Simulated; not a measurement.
# Formation energy of F_i in CsAsF₆

An F interstitial, placed in a void with 5 neighbours (F_i) in CsAsF₆ (R3̄), in a supercell of 64 atoms. The total energies were computed with PBEsol. Formation energies are given with chemical potentials of the pure elements. For F this is the F-rich limit, where the defect costs the least; other conditions shift all charge states alike. Each straight piece belongs to one charge state, whose charge is the slope; dots mark the transition levels.

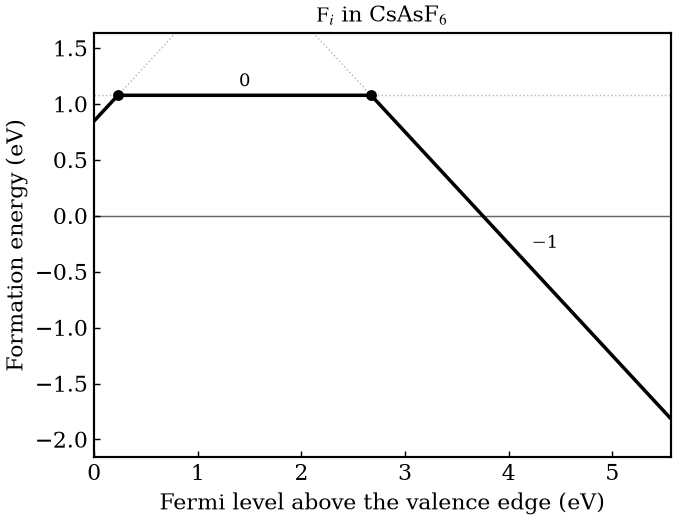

## Exercises

1. Which charge state is the lowest with the Fermi level 1.1 eV above the valence edge, and what does the defect cost there?
2. Where is the level ε(+1/0)?

## Answers

1. 0, at 1.08 eV.
2. 0.23 eV above the valence edge, which is 5.33 eV below the conduction edge.

Where a line runs below zero the crystal would take up the defect until the Fermi level has moved. Charge states from +1 to −1 were run. Only this site was run; in some charge states another one may be lower. The corrections for finite cell size reach 0.48 eV. The gap of 5.56 eV is that of PBEsol, which is as a rule too small; with a hybrid functional levels can move by an eV or more too. The host's structure is taken as given; whether CsAsF₆ has it at room conditions isn't tested.

Wall times in the study that this comes from, which may hold more runs than are used here, all on 4 threads of Arm Neoverse V1, shared host:

| run | level | formula | atoms | charge | k-mesh | cutoff | runs | wall time |
| --- | --- | --- | --- | --- | --- | --- | --- | --- |
| relaxation of atoms | PBEsol | Cs8As8F49 | 65 | -1 | 1×1×1 | 420 eV | 1 | 4.6 min |
| relaxation of atoms | PBEsol, spin-polarised | Cs8As8F49 | 65 | 0 | 1×1×1 | 420 eV | 1 | 14 min |
| relaxation of atoms | PBEsol | Cs8As8F49 | 65 | +1 | 1×1×1 | 420 eV | 1 | 10 min |
| relaxation of atoms | PBEsol, spin-polarised | Cs8As8F49 | 65 | +1 | 1×1×1 | 420 eV | 1 | 17 min |
| relaxation of atoms and bands | PBEsol | CsAsF6 | 8 | 0 | 2×2×2 | 420 eV | 1 | 6.3 s |
| SCF, from a saved state | PBEsol | Cs8As8F49 | 65 | -1 | 2×2×2 | 420 eV | 1 | 2 min |
| SCF, from a saved state | PBEsol, spin-polarised | Cs8As8F49 | 65 | 0 | 2×2×2 | 420 eV | 3 | 7.6 to 9.9 min each |
| SCF and fields at the nuclei, from a saved state | PBEsol, spin-polarised | Cs8As8F49 | 65 | 0 | 2×2×2 | 420 eV | 1 | 5 min |
| SCF, from a saved state | PBEsol | Cs8As8F49 | 65 | +1 | 2×2×2 | 420 eV | 1 | 2 min |
| SCF and fields at the nuclei, from a saved state | PBEsol, spin-polarised | Cs8As8F49 | 65 | +1 | 2×2×2 | 420 eV | 1 | 8 min |
| SCF and bands | PBEsol | CsAsF6 | 8 | 0 | 4×4×4 | 420 eV | 1 | 7 s |
| place-levels (post-processing) | PBEsol | Cs8As8F49 | 65 | 0 | – | – | 1 | 0.48 s |

Each time is that of one step. Some steps read the files of earlier runs, which need not all be listed here.
